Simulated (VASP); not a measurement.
**GaSb: geometry relaxation (part 1 of 2)**

System: GaSb (2 atoms in the cell).
Method: Kohn-Sham DFT of a periodic cell, LDA, VASP PAW LDA potentials, recommended, no spin polarisation (VASP 6.6.1).

The structure derives from an entry of the Crystallography Open Database. It belongs to a series of runs on one base structure; here: cell and atoms relaxed tightly for response.

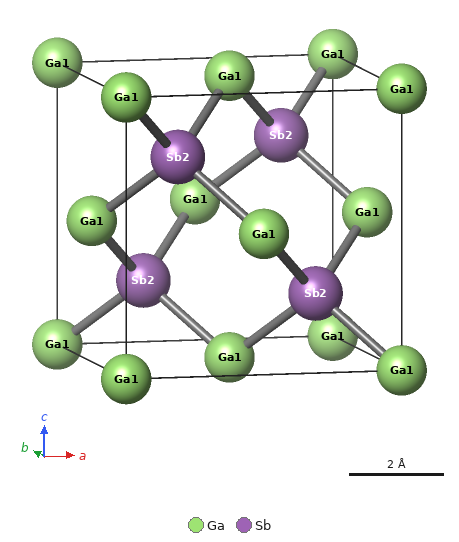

Fig. 1: The starting structure (ball-and-stick view of the cell 4 times as large as that of the calculation, set on its symmetry axes, seen slightly off an axis; atoms are numbered from 1 in the order of the input). Near neighbours in the crystal (not all of them lie inside the picture): Ga has 4 Sb at 2.62 Å; Sb has 4 Ga at 2.62 Å.

### INCAR
```
SYSTEM = GaSb
PREC = Accurate
ENCUT = 600
EDIFF = 1E-7
ISMEAR = -1
SIGMA = 0.15
LREAL = .FALSE.
LASPH = .TRUE.
NELM = 80
ALGO = Fast
ISIF = 3
LWAVE = .FALSE.
LCHARG = .FALSE.
IBRION = 2
NSW = 80
EDIFFG = -0.001
```

### KPOINTS
```
regular mesh
0
G
  12 12 12
  0 0 0
```

### POSCAR
```
GaSb
1.0
    0.0000000000      3.0250672561      3.0250672561
    3.0250672561      0.0000000000      3.0250672561
    3.0250672561      3.0250672561      0.0000000000
Ga Sb
1 1
Direct
    0.0000000000      0.0000000000      0.0000000000
    0.2500000000      0.2500000000      0.2500000000
```

Launch command:
```bash
cat potpaw_LDA.64/Ga_d/POTCAR potpaw_LDA.64/Sb/POTCAR > POTCAR
mpirun -np 1 vasp_std > vasp.out
```

### OSZICAR
```
N       E                     dE             d eps       ncg     rms          rms(c)
DAV:   1     0.815382950397E+02    0.81538E+02   -0.94448E+03  1880   0.186E+03
DAV:   2    -0.260131276884E+01   -0.84140E+02   -0.81981E+02  2047   0.332E+02
DAV:   3    -0.869116774714E+01   -0.60899E+01   -0.60369E+01  2342   0.768E+01
DAV:   4    -0.880074651489E+01   -0.10958E+00   -0.10953E+00  2190   0.112E+01
DAV:   5    -0.880352921870E+01   -0.27827E-02   -0.27826E-02  2341   0.156E+00    0.343E+00
RMM:   6    -0.871206751784E+01    0.91462E-01   -0.75056E-02  1955   0.339E+00    0.202E+00
RMM:   7    -0.867553701181E+01    0.36531E-01   -0.81113E-02  1976   0.218E+00    0.241E-01
RMM:   8    -0.867549069786E+01    0.46314E-04   -0.11054E-02  2103   0.106E+00    0.935E-02
RMM:   9    -0.867560882047E+01   -0.11812E-03   -0.15794E-03  2324   0.370E-01    0.232E-02
RMM:  10    -0.867561485271E+01   -0.60322E-05   -0.20900E-04  2400   0.171E-01    0.171E-02
RMM:  11    -0.867562217163E+01   -0.73189E-05   -0.46690E-05  2370   0.748E-02    0.341E-03
RMM:  12    -0.867562256508E+01   -0.39345E-06   -0.12768E-05  2371   0.417E-02    0.364E-03
RMM:  13    -0.867562247726E+01    0.87819E-07   -0.35194E-06  2412   0.233E-02    0.788E-04
RMM:  14    -0.867562254503E+01   -0.67776E-07   -0.98751E-07  2010   0.112E-02
   1 F= -.86756225E+01 E0= -.86724591E+01  d E =-.867562E+01
       N       E                     dE             d eps       ncg     rms          rms(c)
DAV:   1    -0.867884827749E+01   -0.32258E-02   -0.42772E-02  2462   0.388E+00    0.316E-01
RMM:   2    -0.867638393683E+01    0.24643E-02   -0.45439E-03  2106   0.966E-01    0.145E-01
RMM:   3    -0.867579181172E+01    0.59213E-03   -0.95794E-04  1984   0.421E-01    0.316E-02
RMM:   4    -0.867573279180E+01    0.59020E-04   -0.15330E-04  2093   0.128E-01    0.107E-02
RMM:   5    -0.867573130577E+01    0.14860E-05   -0.22411E-05  2399   0.515E-02    0.911E-03
RMM:   6    -0.867572973481E+01    0.15710E-05   -0.44188E-06  2108   0.289E-02    0.440E-03
RMM:   7    -0.867572957263E+01    0.16218E-06   -0.11285E-06  1920   0.132E-02    0.233E-03
RMM:   8    -0.867572957601E+01   -0.33833E-08   -0.20537E-07  1324   0.622E-03
   2 F= -.86757296E+01 E0= -.86725113E+01  d E =-.107031E-03
       N       E                     dE             d eps       ncg     rms          rms(c)
DAV:   1    -0.867587536751E+01   -0.14579E-03   -0.18604E-03  2452   0.803E-01    0.663E-02
RMM:   2    -0.867576705678E+01    0.10831E-03   -0.20272E-04  2108   0.204E-01    0.303E-02
RMM:   3    -0.867574130639E+01    0.25750E-04   -0.40432E-05  1976   0.862E-02    0.678E-03
RMM:   4    -0.867573868009E+01    0.26263E-05   -0.65686E-06  2086   0.264E-02    0.218E-03
RMM:   5    -0.867573860839E+01    0.71699E-07   -0.95362E-07  2043   0.108E-02
   3 F= -.86757386E+01 E0= -.86725324E+01  d E =-.116063E-03
       N       E                     dE             d eps       ncg     rms          rms(c)
DAV:   1    -0.867576616853E+01   -0.27488E-04   -0.40742E-04  2457   0.375E-01    0.310E-02
RMM:   2    -0.867574248895E+01    0.23680E-04   -0.45055E-05  2101   0.965E-02    0.141E-02
RMM:   3    -0.867573699043E+01    0.54985E-05   -0.90063E-06  1970   0.408E-02    0.316E-03
RMM:   4    -0.867573642146E+01    0.56897E-06   -0.14332E-06  2018   0.122E-02    0.996E-04
RMM:   5    -0.867573639598E+01    0.25488E-07   -0.17873E-07  1294   0.501E-03
   4 F= -.86757364E+01 E0= -.86725243E+01  d E =-.113851E-03
       N       E                     dE             d eps       ncg     rms          rms(c)
DAV:   1    -0.867574534701E+01   -0.89256E-05   -0.10062E-04  2447   0.186E-01    0.155E-02
RMM:   2    -0.867573945413E+01    0.58929E-05   -0.11120E-05  2085   0.478E-02    0.707E-03
RMM:   3    -0.867573806624E+01    0.13879E-05   -0.22333E-06  1928   0.203E-02    0.158E-03
RMM:   4    -0.867573792514E+01    0.14110E-06   -0.35455E-07  1402   0.633E-03    0.470E-04
RMM:   5    -0.867573791958E+01    0.55575E-08   -0.44860E-08  1187   0.258E-03
   5 F= -.86757379E+01 E0= -.86725287E+01  d E =-.115375E-03
```

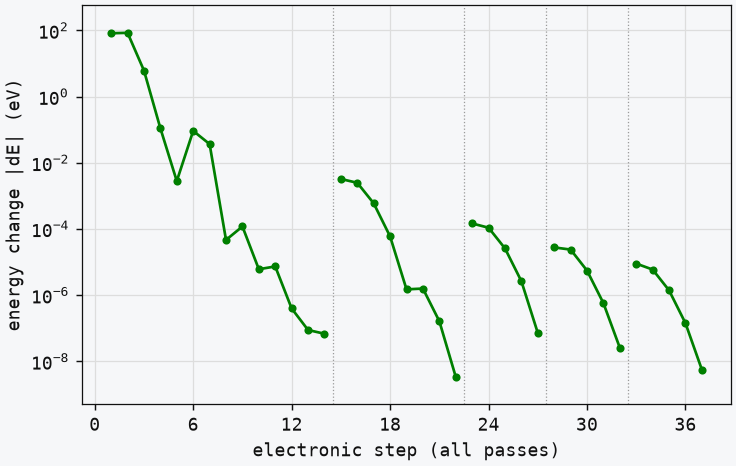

Fig. 2: Convergence of the self-consistent field: energy change |dE| against the electronic step. Each stretch between dotted lines is the SCF of one geometry step of a relaxation. The 5 ionic steps take 5 to 14 electronic steps each. The density is held fixed in the first few steps, and dE rises again when its update begins.

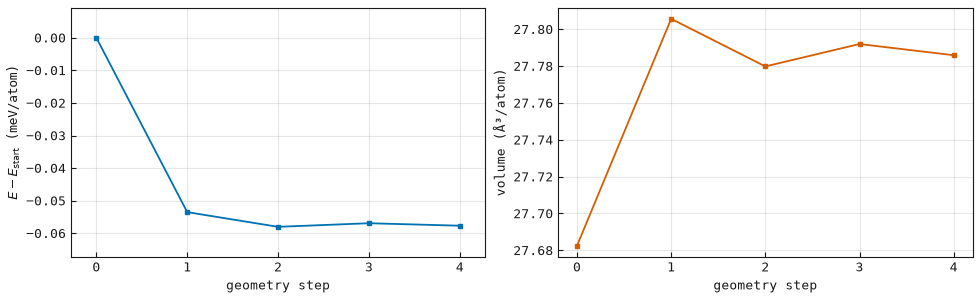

Fig. 3: Progress of the relaxation, step by step (steps are counted from 0). Over 4 geometry steps the energy falls by 0.1 meV per atom. All forces vanish by symmetry, so only the cell relaxes. No atom moves by more than 0.005 Å relative to the cell. The volume changes by +0.4 %, with a = b = c 6.050 → 6.058 Å (+0.1 %). The space group stays F-43m (No. 216).

### Parts of OUTCAR
```
SYSTEM = GaSb
   PREC = Accurate
   ENCUT = 600
   EDIFF = 1E-7
   ISMEAR = -1
   LREAL = .FALSE.
   LASPH = .TRUE.
   NELM = 80
   ISIF = 3
   IBRION = 2
   NSW = 80
   EDIFFG = -0.001

 ion  position               nearest neighbor table
   1  0.000  0.000  0.000-   2 2.62   2 2.62   2 2.62   2 2.62
   2  0.250  0.250  0.250-   1 2.62   1 2.62   1 2.62   1 2.62

  LATTYP: Found a face centered cubic cell.
 ALAT       =     6.0501345122

  Lattice vectors:

 A1 = (   0.0000000000,   3.0250672561,   3.0250672561)
 A2 = (   3.0250672561,   0.0000000000,   3.0250672561)
 A3 = (   3.0250672561,   3.0250672561,   0.0000000000)

Analysis of symmetry for initial positions (statically):
=====================================================================
 Subroutine PRICEL returns:
 Original cell was already a primitive cell.

 Routine SETGRP: Setting up the symmetry group for a
 face centered cubic supercell.

 Subroutine GETGRP returns: Found 24 space group operations
 (whereof 24 operations were pure point group operations)
 out of a pool of 48 trial point group operations.

The static configuration has the point symmetry T_d .

Analysis of symmetry for dynamics (positions and initial velocities):
=====================================================================
 Subroutine PRICEL returns:
 Original cell was already a primitive cell.

 Routine SETGRP: Setting up the symmetry group for a
 face centered cubic supercell.

 Subroutine GETGRP returns: Found 24 space group operations
 (whereof 24 operations were pure point group operations)
 out of a pool of 48 trial point group operations.

The dynamic configuration has the point symmetry T_d .

 Subroutine INISYM returns: Found 24 space group operations
 (whereof 24 operations are pure point group operations),
 and found     1 'primitive' translations

----------------------------------------------------------------------------------------

                                     Primitive cell

  volume of cell :      55.3650

  direct lattice vectors                    reciprocal lattice vectors
     0.000000000  3.025067256  3.025067256    -0.165285581  0.165285581  0.165285581
     3.025067256  0.000000000  3.025067256     0.165285581 -0.165285581  0.165285581
     3.025067256  3.025067256  0.000000000     0.165285581  0.165285581 -0.165285581

  length of vectors
     4.278091141  4.278091141  4.278091141     0.286283025  0.286283025  0.286283025

  position of ions in fractional coordinates (direct lattice)
     0.000000000  0.000000000  0.000000000
     0.250000000  0.250000000  0.250000000

  ion indices of the primitive-cell ions
   primitive index   ion index
                 1           1
                 2           2

----------------------------------------------------------------------------------------

 KPOINTS: regular mesh

Automatic generation of k-mesh.
 Grid dimensions read from file:
 generate k-points for:   12   12   12

 Generating k-lattice:

  Cartesian coordinates                     Fractional coordinates (reciprocal lattice)
    -0.013773798  0.013773798  0.013773798     0.083333333  0.000000000  0.000000000
     0.013773798 -0.013773798  0.013773798     0.000000000  0.083333333  0.000000000
     0.013773798  0.013773798 -0.013773798     0.000000000  0.000000000  0.083333333

  Length of vectors
     0.023856919  0.023856919  0.023856919

  Shift w.r.t. Gamma in fractional coordinates (k-lattice)
     0.000000000  0.000000000  0.000000000

 Subroutine IBZKPT returns following result:
 ===========================================

 Found     72 irreducible k-points:

 Following reciprocal coordinates:
            Coordinates               Weight
  0.000000  0.000000  0.000000      1.000000
  0.083333  0.000000  0.000000      8.000000
  0.166667  0.000000  0.000000      8.000000
  0.250000  0.000000  0.000000      8.000000
  0.333333  0.000000  0.000000      8.000000
  0.416667  0.000000  0.000000      8.000000
  0.500000  0.000000  0.000000      4.000000
  0.083333  0.083333  0.000000      6.000000
  0.166667  0.083333  0.000000     24.000000
  0.250000  0.083333  0.000000     24.000000
  0.333333  0.083333  0.000000     24.000000
  0.416667  0.083333  0.000000     24.000000
  0.500000  0.083333  0.000000     24.000000
 -0.416667  0.083333  0.000000     24.000000
 -0.333333  0.083333  0.000000     24.000000
 -0.250000  0.083333  0.000000     24.000000
 -0.166667  0.083333  0.000000     24.000000
 -0.083333  0.083333  0.000000     12.000000
  0.166667  0.166667  0.000000      6.000000
  0.250000  0.166667  0.000000     24.000000
  0.333333  0.166667  0.000000     24.000000
  0.416667  0.166667  0.000000     24.000000
  0.500000  0.166667  0.000000     24.000000
 -0.416667  0.166667  0.000000     24.000000
 [... further k-points ...]
   k-points           NKPTS =     72   k-points in BZ     NKDIM =     72   number of bands    NBANDS=     13
   number of dos      NEDOS =    301   number of ions     NIONS =      2
   total plane-waves  NPLWV =  46656
   dimension x,y,z NGX =    36 NGY =   36 NGZ =   36
   dimension x,y,z NGXF=    72 NGYF=   72 NGZF=   72
   ions per type =               1   1
   NGX,Y,Z   is equivalent  to a cutoff of  13.99, 13.99, 13.99 a.u.
   NGXF,Y,Z  is equivalent  to a cutoff of  27.98, 27.98, 27.98 a.u.
 SYSTEM =  GaSb
   PREC   = accura    normal or accurate (medium, high low for compatibility)
   ISTART =      0    job   : 0-new  1-cont  2-samecut
   ICHARG =      2    charge: 1-file 2-atom 10-const
   ISPIN  =      1    spin polarized calculation?
   LNONCOLLINEAR =      F non collinear calculations
   LSORBIT =      F    spin-orbit coupling
   LASPH  =      T    aspherical Exc in radial PAW
   ENCUT  =  600.0 eV  44.10 Ry    6.64 a.u.   8.54  8.54  8.54*2*pi/ulx,y,z
   NELM   =     80;   NELMIN=  2; NELMDL= -5     # of ELM steps
   EDIFF  = 0.1E-06   stopping-criterion for ELM
   LREAL  =      F    real-space projection
   EDIFFG = -.1E-02   stopping-criterion for IOM
   NSW    =     80    number of steps for IOM
   IBRION =      2    ionic relax: 0-MD 1-quasi-New 2-CG
   NFREE  =      1    steps in history (QN), initial steepest desc. (CG)
   ISIF   =      3    stress and relaxation
   ISYM   =      2    0-nonsym 1-usesym 2-fastsym
   POTIM  = 0.5000    time-step for ionic-motion
   TEBEG  =    0.0;   TEEND  =   0.0 temperature during run
   PSTRESS=    0.0 pullay stress
   NELECT =      18.0000    total number of electrons
   NUPDOWN=      -1.0000    fix difference up-down
   EMIN   =  10.00;   EMAX   =-10.00  energy-range for DOS
   EFERMI =   0.00;   METHOD = LEGACY
   ISMEAR =    -1;   SIGMA  =   0.15  broadening in eV -4-tet -1-fermi 0-gaus
   EFERMI_NEDOS =   21; number of points for ismear=-14 and -15
   IALGO  =     68    algorithm
   IMIX   =      4    mixing-type and parameters
     AMIX     =   0.40;   BMIX     =  1.00
     AMIX_MAG =   1.60;   BMIX_MAG =  1.00
  volume/ion in A,a.u.               =      27.68       186.81
  Fermi-wavevector in a.u.,A,eV,Ry     =   1.125695  2.127255 17.241148  1.267189
  Thomas-Fermi vector in A             =   2.262373
   LORBIT       =      0    0 simple, 1 ext, 2 COOP (PROOUT), +10 PAW based schemes
   GGA     = CA    functional components
   LHFCALC =     F    Hartree Fock is set to
   AEXX    =    0.0000 exact exchange contribution
   IVDW    =     0    specifies the selected vdW correction
   LEPSILON=     F    determine dielectric tensor
   LRPA    =     F    only Hartree local field effects (RPA)
 conjugate gradient relaxation of ions
 non-spin polarized calculation
 RMM-DIIS sequential band-by-band and
  energy-cutoff  :      600.00
  volume of cell :       55.36
 maximum number of plane-waves:      1873
 NGX is ok and might be reduce to    36
   NGX = 17   NGY = 17   NGZ = 17

--------------------------------------- Ionic step        1  -------------------------------------------

 number of electron      18.0000004 magnetization

 Free energy of the ion-electron system (eV)
  ---------------------------------------------------
  ext. energy  EPLUGINS =         0.00000000
  ---------------------------------------------------
  free energy    TOTEN  =        -8.67562255 eV

  energy without entropy =       -8.66929562  energy(sigma->0) =       -8.67245908

------------------------ aborting loop because EDIFF is reached ----------------------------------------

  FORCE on cell =-STRESS in cart. coord.  units (eV):
  Direction    XX          YY          ZZ          XY          YZ          ZX
  --------------------------------------------------------------------------------------
  -------------------------------------------------------------------------------------
  Total        0.0613861      0.0613861      0.0613861      0.0000000      0.0000000      0.0000000
  in kB        1.7764185      1.7764185      1.7764185      0.0000000      0.0000000      0.0000000
  external PRESSURE =       1.7764185 kB  Pullay stress =       0.0000000 kB

 VOLUME and BASIS-vectors are now :
```

Run time: the LDA cell relaxation behind this (2 atoms in its input) needed 77 s on one MPI rank of Intel Xeon 6975P-C (Granite Rapids). The host was shared with other jobs, which can slow a run.
